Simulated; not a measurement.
**La$_{2}$S$_{3}$: field-gradient calculation (part 1 of 2)**

La$_{2}$S$_{3}$ (Pnma, 20 atoms in the cell), computed with DFT, r2SCAN, plane-wave PAW, default files, scalar-relativistic, no spin polarisation.

Its volume is 0.97 times that of the source entry. It belongs to a series of runs on one base structure; here: volume scaled by 0.97. Figures and captions count atoms from 1; the log counts them from 0 in places.

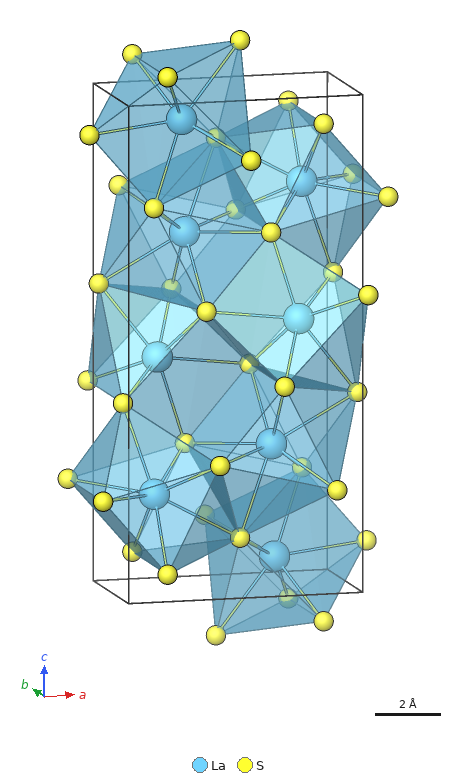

**Figure 1.** The structure as given in the input (polyhedral view of the cell of the calculation, seen slightly off an axis; polyhedra are completed across the faces of the cell).

Key numbers:

- outcome: converged
- space group (tolerance 0.01 Å): Pnma (62)
- electrons treated: 160
- free energy: −61037.5182 eV
- Fermi energy: 9.018 eV
- gap on the k-point mesh: 1.34 eV
- pressure: 0.88 GPa
- field gradient V_zz (10²¹ V/m²): La −7.80, La −7.80, La −7.80, La −7.80, La −5.09, La −5.09, La −5.09, La −5.09 (the first 8 of 20 sites)
- largest force (length of the vector): 0.110 eV/Å
- hardware: 4 threads of an x86-64 CPU, shared host
- wall time: 26 s (CPU time 74 s)
- peak memory: 3 GiB

Warnings of the run: the field gradients leave out spin–orbit coupling.

Input file:
```yaml
crystal:
  lattice:
    - [7.5826209722, 0.0, 0.0]
    - [0.0, 4.1773708228, 0.0]
    - [0.0, 0.0, 15.788877873]
  atoms:
    - { symbol: La, position: [0.1476867214, 0.25, 0.204904798] }
    - { symbol: La, position: [0.3523132786, 0.75, 0.704904798] }
    - { symbol: La, position: [0.6476867214, 0.25, 0.295095202] }
    - { symbol: La, position: [0.8523132786, 0.75, 0.795095202] }
    - { symbol: La, position: [0.7639390264, 0.25, 0.5441042768] }
    - { symbol: La, position: [0.7360609736, 0.75, 0.0441042768] }
    - { symbol: La, position: [0.2639390264, 0.25, 0.9558957232] }
    - { symbol: La, position: [0.2360609736, 0.75, 0.4558957232] }
    - { symbol: S, position: [0.013816294, 0.25, 0.3907715069] }
    - { symbol: S, position: [0.486183706, 0.75, 0.8907715069] }
    - { symbol: S, position: [0.513816294, 0.25, 0.1092284931] }
    - { symbol: S, position: [0.986183706, 0.75, 0.6092284931] }
    - { symbol: S, position: [0.1463492569, 0.25, 0.7801531201] }
    - { symbol: S, position: [0.3536507431, 0.75, 0.2801531201] }
    - { symbol: S, position: [0.6463492569, 0.25, 0.7198468799] }
    - { symbol: S, position: [0.8536507431, 0.75, 0.2198468799] }
    - { symbol: S, position: [0.3708047823, 0.25, 0.5668171992] }
    - { symbol: S, position: [0.1291952176, 0.75, 0.0668171992] }
    - { symbol: S, position: [0.8708047824, 0.25, 0.9331828008] }
    - { symbol: S, position: [0.6291952176, 0.75, 0.4331828008] }
kpoints:
  mp_grid: { grid: [3, 5, 2] }
scf:
  occupations: { method: fermi_dirac, width: 0.02 }
hamiltonian:
  xc: r2scan
  pseudopotentials: { kind: paw }
output:
  forces: true
  stress: true
  populations: true
  efg:
    quadrupole_moments_barn: { La: 0.206, S: -0.0694 }
    contact_densities: true
```

Run as:
```bash
dft run input.yaml --threads 4 --pin off --max-ram 8192MiB --backend cpu --events-out ev --progress --plain --runs-dir out
```

Log:
```
La: projections on atomic orbitals take those of the free atom [Kr 4d10] 4f0 5s2 5p6 5d1 6s2, of charge +0.00 (hamiltonian.pseudopotentials.projection_atoms); the dataset's partial waves leave at most 1.9e-5 of an orbital's norm unspanned inside its sphere
La: output.efg is read without spin–orbit coupling, which moves field gradients at and beside such atoms by some per cent and up to a factor of two; PAW files take it under magnetization.noncollinear and magnetization.spin_orbit
Engine: dft, x86_64-unknown-linux-gnu
Pseudopotentials: kind: paw
Pseudopotential: La, paw, valence charge 11, recommended cutoff 500 eV (meta_gga), La.paw
Pseudopotential: S, paw, valence charge 6, recommended cutoff 500 eV (meta_gga), S.paw
Functional definition: r2SCAN
  parameter k0 = 0.174
  parameter k1 = 0.065
  parameter a1 = 4.9479
  exchange = r2scan_x(k0 = k0, k1 = k1, a1 = a1)
  correlation = r2scan_c
Crystal: 20 atoms, lattice volume = 500.119 Å³
Basis set: ecut = 500 eV, 12749 PW (Γ), exchange–correlation on 240×128×480 points (64 copies of the dense FFT grid, shifted against one another)
Bands: 100, of which v1, the nominal top of the filled ones, is band 80 counted from 1 (79 counted from 0)
Symmetry: 8 space group operations
Space group: Pnma (ITA 62), of the structure as read, at distance tolerance 7.9e-5 Å
k-points: 12 of 30
Non-local potential: La, projectors of the file, l = 0: 3, l = 1: 2, l = 2: 2, l = 3: 3
Non-local potential: S, projectors of the file, l = 0: 2, l = 1: 2, l = 2: 2
PAW form: soft (Blöchl's): semilocal exchange-correlation on the pseudo side does not see the compensation charge
PAW frozen core: La, regenerated for the run's functional (the file was generated under x = pbe(κ = 0.804, μ = 0.2195149727645171), c = pbe(β = 0.06672455060314922))
PAW frozen core: S, regenerated for the run's functional (the file was generated under x = pbe(κ = 0.804, μ = 0.2195149727645171), c = pbe(β = 0.06672455060314922))
PAW one-centre angular grid: La, 974 points (default); XC on 160 Gauss nodes
PAW one-centre angular grid: S, 302 points (default); XC on 160 Gauss nodes
Initial density: superposition of atomic densities (neutral atoms: chi_scale 0, normalization atom), corrected by the library's trained network
Initial wavefunctions: pseudopotential atomic-orbital guess
Functional: x = r2scan, c = r2scan; τ floored in thin density (d = 2e-4 eV/Å³)
SCF iter   1: F=—  HF=-61037.205896 eV  |F-HF|=—  |Δ(HF+E_count)|=         —  Δρ=8.46e-3  dr2=5.56e-1  dr2_τ=1.01e-1  ethr=1.77e-3  ⟨swp⟩=8.1  Hψ=5760  notcnv=0  defer=46
preconditioner: auto → Resta (q_TF=auto, 2.256 Å⁻¹)  ε∞=4.0  [insulator: Δε(μ)=1.452 eV  Ē_g=11.597 eV  σ=0.020 eV  W_gap=1.00  n_scr=96 (ndim 8)  ℏωp=19.9 eV  f_vac=0.001  D(μ)=0.00/eV (n_scr^D=0)  ε∞_Penn≈4.0]
SCF iter   2: F=—  HF=-61037.524514 eV  |F-HF|=—  |Δ(HF+E_count)|=   3.19e-1  Δρ=3.92e-3  dr2=8.65e-2  dr2_τ=4.94e-3  ethr=3.48e-4  ⟨swp⟩=4.3  Hψ=2520  notcnv=0  defer=179
SCF iter   3: F=—  HF=-61037.516513 eV  |F-HF|=—  |Δ(HF+E_count)|=   8.00e-3  Δρ=1.10e-3  dr2=4.11e-3  dr2_τ=1.70e-4  ethr=5.41e-5  ⟨swp⟩=5.1  Hψ=2091  notcnv=0  defer=179
SCF iter   4: F=—  HF=-61037.518166 eV  |F-HF|=—  |Δ(HF+E_count)|=   1.65e-3  Δρ=2.56e-4  dr2=5.22e-4  dr2_τ=2.04e-5  ethr=2.57e-6  ⟨swp⟩=3.1  Hψ=2048  notcnv=0  defer=179
SCF iter   5: F=—  HF=-61037.518150 eV  |F-HF|=—  |Δ(HF+E_count)|=   1.57e-5  Δρ=8.88e-5  dr2=5.65e-5  dr2_τ=8.85e-7  ethr=3.26e-7  ⟨swp⟩=2.0  Hψ=1453  notcnv=0  defer=179
SCF iter   6: F=—  HF=-61037.518175 eV  |F-HF|=—  |Δ(HF+E_count)|=   2.52e-5  Δρ=2.08e-5  dr2=3.40e-6  dr2_τ=1.97e-7  ethr=3.53e-8  ⟨swp⟩=2.8  Hψ=2153  notcnv=0  defer=179
SCF iter   7: F=—  HF=-61037.518175 eV  |F-HF|=—  |Δ(HF+E_count)|=   2.30e-7  Δρ=8.73e-6  dr2=4.94e-7  dr2_τ=1.36e-8  ethr=2.12e-9  ⟨swp⟩=2.0  Hψ=1506  notcnv=0  defer=179
SCF iter   8: F=-61037.518175 eV  HF=-61037.518175 eV  |F-HF|=4.84e-9  |Δ(HF+E_count)|=   5.10e-8  Δρ=2.29e-6  dr2=3.42e-8  dr2_τ=1.11e-9  ethr=6.25e-11  ⟨swp⟩=20.5  Hψ=7969  notcnv=0
SCF 1 converged in 8 iterations: F = -61037.518175 eV  dr2 = 3.42e-8
  greatest PAW one-centre occupation: 0.967 electrons in one spin orbital (limit 2), on the La atom at site 7 (counted from 0), in its partial waves of l = 0
```

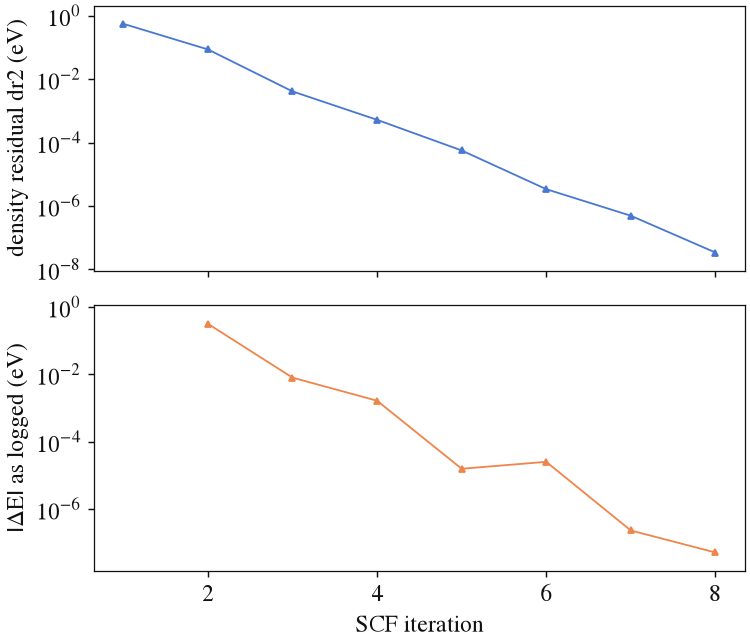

**Figure 2.** Convergence of the self-consistent field: density residual dr2 and size of the energy change against the SCF iteration. The residual falls at every step.

```
SCF converged after 8 iterations
Free energy (F): -61037.518175 eV
Harris-Foulkes:  -61037.518175 eV  (|F-HF|=4.84e-9)
Internal energy: -61037.518175 eV  (E = F + TS)
E sigma→0 (E₀):  -61037.518175 eV
Fermi energy:    9.018341 eV
--- Per-component energies (eV) ---
  E_band       = -356.646560
  E_kinetic    = 2820.332571
  E_local      = -3773.776572  (includes V_loc(G=0)·N_el)
  E_nonlocal   = 1095.696629
  E_hartree    = 1192.631065
  E_xc         = -2170.607897
  E_vxc        = -2430.166856  (∫ρ·V_xc dr)
  E_paw        = -50820.161163  (= ΣΔE_a)
  E_vpaw       = -570.624018  (= ΣTr[D̂ρ^β])
  E_aug_tail   = 0.000012  (compensation charges beyond the density's cutoff)
  E_vtau       = 116.625885  (kinetic-family band-sum trace: ∫τ·v_τ [+ j·A + Jᵃ·Aᵃ] dr)
  E_ewald      = -9380.863719
  E_core_change = -0.769102  (= ΣΔE_core)
  E_smearing   = -0.000000  (= −TS)
  E_closure    = 0.000000  (closes the sum)
  Σ components = -61037.518175   (vs F -61037.518175, Δ=0.00e0)
--- Forces (eV/Å), atoms counted from 1 ---
  atom   1  La    -0.05878363    -0.00000000    -0.03500564
  atom   2  La     0.05878363     0.00000000    -0.03500564
  atom   3  La    -0.05878363    -0.00000000     0.03500564
  atom   4  La     0.05878363     0.00000000     0.03500564
  atom   5  La    -0.02388153     0.00000000    -0.01152826
  atom   6  La     0.02388153    -0.00000000    -0.01152826
  atom   7  La    -0.02388153     0.00000000     0.01152826
  atom   8  La     0.02388153    -0.00000000     0.01152826
  atom   9  S     -0.08880375     0.00000000    -0.06498894
  atom  10  S      0.08880375    -0.00000000    -0.06498894
  atom  11  S     -0.08880375     0.00000000     0.06498894
  atom  12  S      0.08880375    -0.00000000     0.06498894
  atom  13  S     -0.05606399     0.00000000    -0.02577849
  atom  14  S      0.05606399    -0.00000000    -0.02577849
  atom  15  S     -0.05606399     0.00000000     0.02577849
  atom  16  S      0.05606399    -0.00000000     0.02577849
  atom  17  S     -0.01590377     0.00000000     0.02604762
  atom  18  S      0.01590377    -0.00000000     0.02604762
  atom  19  S     -0.01590377     0.00000000    -0.02604762
  atom  20  S      0.01590377    -0.00000000    -0.02604762
  max |Σ_I F_I| component: 2.78e-17 eV/Å
--- Stress (GPa, compression-positive) ---
        0.996453      -0.000000      -0.000000
       -0.000000       0.413608      -0.000000
       -0.000000      -0.000000       1.236116
  P = ⅓ Tr σ = 0.8821 GPa (8.821 kbar)
```
